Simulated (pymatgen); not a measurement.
# Diffraction lines of GeS

GeS, orthorhombic, space group Pnma (No. 62), with a = 10.481 Å, b = 3.646 Å and c = 4.299 Å. The X-ray powder pattern was calculated from the crystal structure from 2° to 5° for X-rays of 0.1173 Å (kinematic theory, neutral, spherical atoms, the atoms at rest). Lines under 0.5 % of the strongest are left out.

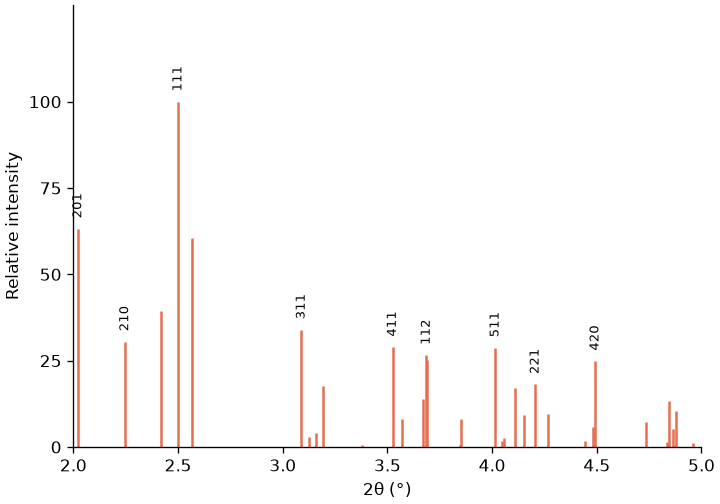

The highest line, (111), stands at 2θ = 2.50° (d = 2.688 Å). The next strongest, (201) at 2.02°, reaches 63 % of it. Towards low angles the pattern ends with (201) at 2.02°, from planes 3.324 Å apart.

The nine strongest lines:

| 2θ (°) | d (Å) | hkl | planes | relative intensity |
| --- | --- | --- | --- | --- |
| 2.02 | 3.324 | 201 | 4 | 63 |
| 2.25 | 2.993 | 210 | 4 | 31 |
| 2.42 | 2.781 | 011 | 4 | 39 |
| 2.50 | 2.688 | 111 | 8 | 100 |
| 2.56 | 2.620 | 400 | 2 | 60 |
| 3.09 | 2.176 | 311 | 8 | 34 |
| 3.52 | 1.907 | 411 | 8 | 29 |
| 3.69 | 1.823 | 112 | 8 | 27 |
| 4.02 | 1.674 | 511 | 8 | 29 |

Run time: 1.4 s on 1 thread of Arm Neoverse V2, shared host (pymatgen, X-ray powder pattern, GeS).
